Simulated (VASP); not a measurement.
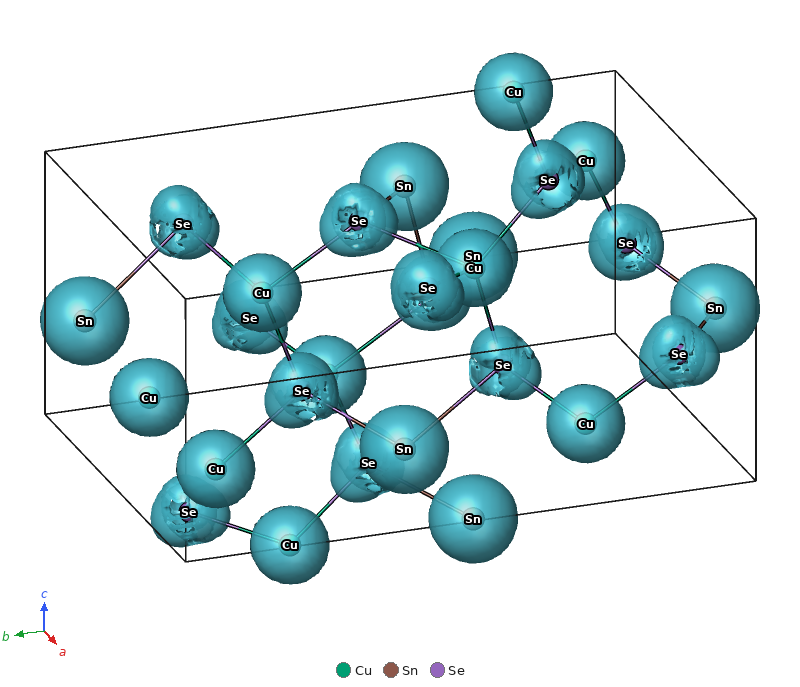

*Cu$_{7}$Sn$_{4}$Se$_{12}$ (cell with a defect). Isosurface of the valence electron density at 0.8 e/Å³ (cyan), seen at an oblique angle. Sticks mark near contacts.*

Not relaxed (largest force 1.7 eV/Å); computed pressure about 2 GPa in this cell.

Theory: VASP 6.6.1, VASP Kohn-Sham DFT of a periodic cell, PBE, VASP PAW PBE potentials, recommended.

The density is the valence pseudo-density of a PAW calculation; it isn't the true density close to the nuclei.

### How is the density connected at this value?

At this value the density breaks into separate islands; it holds about 50 % of the electrons treated as valence. It bridges none of the near contacts. It is pinched off along the shortest Cu–Se (2.24 Å), Sn–Se (2.47 Å), Cu–Se (2.30 Å) and Cu–Se (2.34 Å) contacts. On the grid the lowest density along these lines, outside the cores, is 0.57 e/Å³ (Cu–Se, 2.24 Å), 0.56 e/Å³ (Sn–Se, 2.47 Å), 0.53 e/Å³ (Cu–Se, 2.30 Å) and 0.49 e/Å³ (Cu–Se, 2.34 Å).

The PBE single point behind this (23 atoms in its input) took 7.7 min on one MPI rank of AMD EPYC 7R13 (Zen 3). Command: `mpirun -np 1 vasp_std > vasp.out`. The host was shared with other jobs.
